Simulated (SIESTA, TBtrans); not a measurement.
# Green-function transport: point contact of two Rh(111) tips, apexes (Rh and Rh) 2.71 Å apart as built, 3 x 3 cell (relaxed at zero bias, lead layers held), part 3 of 3

The experiment to be met: low-temperature conductance histograms of Rh, Pd, Ir and Pt show a single peak, centred between 1.5 and 2.5 G0, taken as a one-atom contact (Quantum properties of atomic-sized conductors (review, 2002), arXiv cond-mat/0208239). Aim: how much does the transmission of point contact of two Rh(111) tips, apexes (Rh and Rh) 2.71 Å apart as built, 3 x 3 cell (relaxed at zero bias, lead layers held) hang on the level of theory, and what does each level cost? The current runs along the third cell vector; the first and last atoms are layers of the leads.

SIESTA 5.4.2 and TBtrans 5.4.2; PBE, numerical atomic orbitals (SZP), PseudoDojo norm-conserving files converted to PSML; other levels are named step by step (the session's first sound run).

So far, conductance (G₀): step 5 (transmission at zero bias, case PBE, SZP, periodic) 1.89; step 7 (case basis SZ) 1.76. Also open channels of the lead: step 5 15.4.

**8. The junction at zero bias, case functional LDA**

This step: LDA, numerical atomic orbitals (SZP), PseudoDojo norm-conserving files converted to PSML; periodic run of the junction (SIESTA 5.4.2).

Changed here: functional LDA. The functional moves the levels of the channel against the Fermi level. The electrode was run again at this level first.

File DEV.fdf:

```
SystemLabel DEV
NumberOfAtoms 71
NumberOfSpecies 1
%block ChemicalSpeciesLabel
  1 45 Rh
%endblock ChemicalSpeciesLabel
LatticeConstant 1.0 Ang
%block LatticeVectors
  8.124657 0.000000 0.000000
  4.062328 7.036159 0.000000
  0.000000 0.000000 24.601390
%endblock LatticeVectors
AtomicCoordinatesFormat Ang
%block AtomicCoordinatesAndAtomicSpecies
  0.000000 0.000000 1.105626 1
  1.354109 2.345386 1.105626 1
  2.708219 4.690773 1.105626 1
  2.708219 0.000000 1.105626 1
  4.062328 2.345386 1.105626 1
  5.416438 4.690773 1.105626 1
  5.416438 0.000000 1.105626 1
  6.770547 2.345386 1.105626 1
  8.124657 4.690773 1.105626 1
  1.354109 0.781795 3.316877 1
  2.708219 3.127182 3.316877 1
  4.062328 5.472568 3.316877 1
  4.062328 0.781795 3.316877 1
  5.416438 3.127182 3.316877 1
  6.770547 5.472568 3.316877 1
  6.770547 0.781795 3.316877 1
  8.124657 3.127182 3.316877 1
  9.478766 5.472568 3.316877 1
  2.708219 1.563591 5.528129 1
  4.062328 3.908977 5.528129 1
  5.416438 6.254364 5.528129 1
  5.416438 1.563591 5.528129 1
  6.770547 3.908977 5.528129 1
  8.124657 6.254364 5.528129 1
  8.124657 1.563591 5.528129 1
  9.478766 3.908977 5.528129 1
  10.832876 6.254364 5.528129 1
  5.416492 4.622936 7.673977 1
  4.121186 2.379368 7.674192 1
  6.711826 2.379351 7.673978 1
  5.415982 3.126919 9.796205 1
  5.416027 3.126945 12.608788 1
  5.416556 4.627454 14.730978 1
  4.117524 2.377254 14.730675 1
  6.715771 2.377148 14.730977 1
  2.708219 1.563591 16.862010 1
  4.062328 3.908977 16.862010 1
  5.416438 6.254364 16.862010 1
  5.416438 1.563591 16.862010 1
  6.770547 3.908977 16.862010 1
  8.124657 6.254364 16.862010 1
  8.124657 1.563591 16.862010 1
  9.478766 3.908977 16.862010 1
  10.832876 6.254364 16.862010 1
  0.000000 0.000000 19.073261 1
  1.354109 2.345386 19.073261 1
  2.708219 4.690773 19.073261 1
  2.708219 0.000000 19.073261 1
  4.062328 2.345386 19.073261 1
  5.416438 4.690773 19.073261 1
  5.416438 0.000000 19.073261 1
  6.770547 2.345386 19.073261 1
  8.124657 4.690773 19.073261 1
  1.354109 0.781795 21.284513 1
  2.708219 3.127182 21.284513 1
  4.062328 5.472568 21.284513 1
  4.062328 0.781795 21.284513 1
  5.416438 3.127182 21.284513 1
  6.770547 5.472568 21.284513 1
  6.770547 0.781795 21.284513 1
  8.124657 3.127182 21.284513 1
  9.478766 5.472568 21.284513 1
  2.708219 1.563591 23.495764 1
  4.062328 3.908977 23.495764 1
  5.416438 6.254364 23.495764 1
  5.416438 1.563591 23.495764 1
  6.770547 3.908977 23.495764 1
  8.124657 6.254364 23.495764 1
  8.124657 1.563591 23.495764 1
  9.478766 3.908977 23.495764 1
  10.832876 6.254364 23.495764 1
%endblock AtomicCoordinatesAndAtomicSpecies
XC.Functional LDA
XC.Authors PW92
PAO.BasisSize SZP
PAO.EnergyShift 0.01 Ry
PAO.SplitNorm 0.15
Mesh.Cutoff 250 Ry
ElectronicTemperature 300 K
Spin non-polarized
MaxSCFIterations 200
SCF.MustConverge true
SCF.DM.Tolerance 0.0001
SCF.H.Tolerance 0.001 eV
SCF.Mixer.Method Pulay
SCF.Mixer.Weight 0.05
SCF.Mixer.History 10
WriteMullikenPop 1
%block kgrid.MonkhorstPack
  3 0 0 0.0
  0 3 0 0.0
  0 0 1 0.0
%endblock kgrid.MonkhorstPack
%block TS.Elecs
  Left
  Right
%endblock TS.Elecs
%block TS.Elec.Left
  HS ELEC.TSHS
  chemical-potential Left
  semi-inf-direction -A3
  electrode-position 1
  bulk false
  Eta 0.0001 eV
  Out-of-core true
  tbt.Out-of-core false
%endblock TS.Elec.Left
%block TS.Elec.Right
  HS ELEC.TSHS
  chemical-potential Right
  semi-inf-direction +A3
  electrode-position end -1
  bulk false
  Eta 0.0001 eV
  Out-of-core true
  tbt.Out-of-core false
%endblock TS.Elec.Right
%block TS.ChemPots
  Left
  Right
%endblock TS.ChemPots
%block TS.ChemPot.Left
  mu V/2
  contour.eq
    begin
      C-Left
      T-Left
    end
%endblock TS.ChemPot.Left
%block TS.Contour.C-Left
  part circle
  from -100.0 eV + V/2 to -10 kT + V/2
  points 40
  method g-legendre
%endblock TS.Contour.C-Left
%block TS.Contour.T-Left
  part tail
  from prev to inf
  points 10
  method g-fermi
%endblock TS.Contour.T-Left
%block TS.ChemPot.Right
  mu -V/2
  contour.eq
    begin
      C-Right
      T-Right
    end
%endblock TS.ChemPot.Right
%block TS.Contour.C-Right
  part circle
  from -100.0 eV - V/2 to -10 kT - V/2
  points 40
  method g-legendre
%endblock TS.Contour.C-Right
%block TS.Contour.T-Right
  part tail
  from prev to inf
  points 10
  method g-fermi
%endblock TS.Contour.T-Right
TS.Elecs.Neglect.Principal true
TS.Contours.Eq.Pole 2.5 eV
%block TS.Contours.nEq
  neq
%endblock TS.Contours.nEq
%block TS.Contour.nEq.neq
  part line
  from -|V|/2 - 5 kT to |V|/2 + 5 kT
  delta 0.02 eV
  method mid-rule
%endblock TS.Contour.nEq.neq
SaveElectrostaticPotential true
DM.UseSaveDM true
SolutionMethod diagon
TS.HS.Save true
```

The run is started by

```
> OMP_NUM_THREADS=1 mpirun -n 8 siesta DEV.fdf > lda.scf0.out
```

What it wrote:

```text
[...]
initatomlists: Number of atoms, orbitals, and projectors:     71   923  1278
siesta: k-grid: Number of k-points = 5
Attempting to read DM from file... Failed...
InitMesh: MESH = 72 x 72 x 240 = 1244160
[...]
iscf     Eharris(eV)        E_KS(eV)     FreeEng(eV)     dDmax    Ef(eV) dHmax(eV)
[...]
scf:   29  -226551.377066  -226551.377057  -226551.641816  0.000088 -3.928122  0.005248
   scf:   30  -226551.377109  -226551.377083  -226551.641820  0.000065 -3.928033  0.004212
   scf:   31  -226551.377100  -226551.377092  -226551.641822  0.000036 -3.927992  0.001080
   scf:   32  -226551.377102  -226551.377097  -226551.641823  0.000019 -3.927999  0.000656
[...]
SCF Convergence by DM+H criterion
max |DM_out - DM_in|         :     0.0000194648
max |H_out - H_in|      (eV) :     0.0006555928
SCF cycle converged after 32 iterations
siesta:         Total = -226551.377097
siesta:         Fermi =      -3.927999
dhscf: Vacuum level (max, mean) =    1.194537    1.025498 eV
Job completed
```

The job ended after 2.1 min (8 MPI ranks of Arm Neoverse V2, shared host; peak memory 2 GiB).

The largest force on an atom between the electrode layers is 0.94 eV/Å; atoms there that the relaxation held count too.

**9. Transmission at zero bias, case functional LDA**

This step: LDA, numerical atomic orbitals (SZP), PseudoDojo norm-conserving files converted to PSML; Hamiltonian of the periodic cell between leads' self-energies (TBtrans 5.4.2).

File TBT.fdf:

```
TS.Voltage 0 eV
TBT.HS DEV.TSHS
%block TBT.k
  4 0 0 0.0
  0 4 0 0.0
  0 0 1 0.0
%endblock TBT.k
%block TBT.Contour.line
  from -0.62 eV to 0.62 eV
  delta 0.04 eV
  method mid-rule
%endblock TBT.Contour.line
TBT.T.Bulk true
TBT.DOS.Gf true
TBT.T.Eig 5
TBT.Elecs.Eta 0.0001 eV
%include DEV.fdf
```

The run is started by

```
> OMP_NUM_THREADS=1 mpirun -n 8 tbtrans TBT.fdf > lda.tbt0.out
```

What it wrote:

```text
[set-up: chosen lines alone; mixer, timer, moment and ruler lines and repeats of a warning are left out throughout]
                           *  WELCOME TO TBtrans  *
reinit: Reading from file TBT.fdf
reinit: System Label: DEV
tbt: Number of transport k-points = 10
tbt: Electronic temperature (reference)             =  300.0000 K
tbt: No applied bias
tbt:           >> Electrodes <<
tbt: >> Left
tbt:   Chemical shift                               =    0.000000 eV
tbt:   Electronic temperature                       =  300.000000 K
[...]
tbt:   Electronic temperature                       =  300.000000 K
tbt:   Electrode self-energy imaginary Eta          =  0.1000E-03 eV
ts:              >> TBtrans contour <<
 Left principal cell is perfect!
 Right principal cell is perfect!
Region (17): [A]-device
  [ 28 -- 44 ]
  [ 1 -- 27 ]
  [ 28 -- 32 ]
  [ 45 -- 71 ]
  [ 32 -- 44 ]
Region (2): [TRI] device region
tbt: [memory] sum of electrode and sparse: 33.501 MB
tbt: Estimated file size of DEV.TBT.nc: 1.111 MB
[...]
Currents (ensure entire Fermi function window):
Left -> Right, V [V] / I [A]:  0.00000     V /  0.00000     A
Left -> Right, V [V] / P [W]:  0.00000     V /  0.00000     W
```

It took 2.6 min on 8 MPI ranks; peak memory 0.85 GiB.

One spin. Table of transmission by energy, zero at the Fermi level:

```
energy (eV)  transmission
     -0.600          1.50
     -0.520          2.19
     -0.440          2.90
     -0.400          2.89
     -0.320          2.73
     -0.240          2.76
     -0.160          2.10
     -0.120          1.97
     -0.040          1.85
      0.000          1.83
      0.040          1.87
      0.120          2.34
      0.160          2.36
      0.240          2.60
      0.320          2.25
      0.400          2.24
      0.440          2.06
      0.520          2.43
      0.600          1.40
```

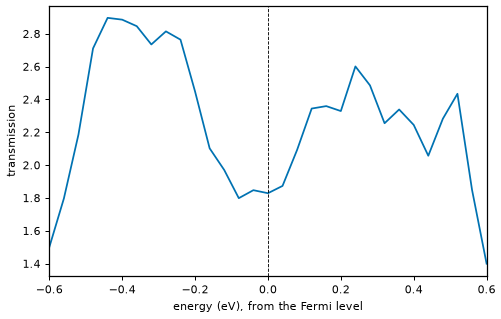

Transmission, plotted against energy.

The conductance is 1.88 G0, 0.92 % under that of the case PBE, SZP, periodic. The largest eigenchannels at the Fermi level pass 0.87, 0.54, 0.38 and 0.029 (means over the transverse mesh).

**10. The ladder of levels**

This step: transmission of one junction over levels of basis, functional and code, with cost (SIESTA post-processed).

The levels are set side by side. They share one geometry, unless a row names other leads, so they differ by the settings that each row names.

Times from shared hosts. Ladder, by row:

| level | program | T at E_F, sum over listed spins | conductance (G0) | r.m.s. of T(E) from the first row | core-minutes, all zero-bias steps |
| --- | --- | --- | --- | --- | --- |
| PBE, SZP, periodic | TBtrans | 1.833 | 1.893 | 0 | 42.46 |
| basis SZ | TBtrans | 1.728 | 1.763 | 0.3167 | 21.33 |
| functional LDA | TBtrans | 1.828 | 1.875 | 0.07161 | 41.4 |

1e-10 stands for smaller values and for energies where a level's lead has no channel. Table of transmission by energy, zero at the Fermi level:

| energy (eV) | PBE, SZP, periodic | basis SZ | functional LDA |
| --- | --- | --- | --- |
| -0.600 | 1.50 | 1.78 | 1.50 |
| -0.480 | 2.84 | 2.71 | 2.71 |
| -0.440 | 2.97 | 2.92 | 2.90 |
| -0.320 | 2.72 | 2.87 | 2.73 |
| -0.200 | 2.28 | 2.03 | 2.45 |
| -0.080 | 1.84 | 1.57 | 1.80 |
| 0.000 | 1.83 | 1.73 | 1.83 |
| 0.080 | 2.12 | 2.19 | 2.09 |
| 0.200 | 2.32 | 2.60 | 2.33 |
| 0.240 | 2.58 | 2.63 | 2.60 |
| 0.320 | 2.34 | 2.49 | 2.25 |
| 0.480 | 2.19 | 1.71 | 2.28 |
| 0.520 | 2.53 | 1.45 | 2.43 |
| 0.600 | 1.46 | 1.14 | 1.40 |

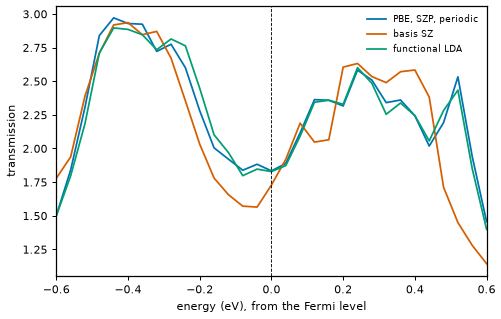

Transmission, plotted against energy.

**11. Summary of results**

```
conductance, PBE, SZP, periodic                                                      : 1.89 G₀
conductance, basis SZ                                                                : 1.76 G₀
conductance, functional LDA                                                          : 1.88 G₀
largest force component left on a free atom in the relaxation shown, at its settings : 0.0393 eV/Å
```

**Reading.** The conductance is 1.89 G0 by PBE, SZP, periodic and spans 1.76 (basis SZ) to 1.89 G0 (PBE, SZP, periodic) over the 3 levels of the ladder counted here; side tests aren't counted. So the choice hardly matters here. Against the experiment, the case PBE, SZP, periodic gives 1.89 G0, which agrees; 3 of the 3 cases fall between 1.5 and 2.5 G0. A histogram averages over many geometries, of which this is one. Among rungs that give a conductance the cost spans 21 to 42 core-minutes on shared hosts, where costs within about 30 % count as alike and the number of cycles enters too; among the ladder's rungs the cheapest within 10 % of the conductance by PBE, SZP, periodic is basis SZ, a match at the Fermi level that need not hold over the whole curve. The lower face lies in the electrode layer itself, so the junction's own Hamiltonian is kept there and the leads enter by their self-energies alone. In the case basis SZ T(E) doesn't run one way near the Fermi level; it lies from 1.6 to 2.2 within 0.08 eV. The transverse mesh and the energy step were not refined, so the conductance is not shown to be converged. After the relaxation the apexes stand 2.81 Å apart. Of the session's 11 records, 2 are not shown: repeated electrode runs and relaxations, cycles of the same form as earlier ones, some side tests of settings, or summaries that rest on unsound runs.

[Logs are printed without paths, hosts, clocks, repeated set-up lines and the standing remarks that a program may print on its own settings, such as how far it seeks lower states.]

[Hosts, paths, dates, database ids (printed as entryN), source tags and the programs' standing remarks are cut or masked in the printed files.]

[The hand estimate by Mott's formula is printed only where it lies within 25 % of the full integral.]
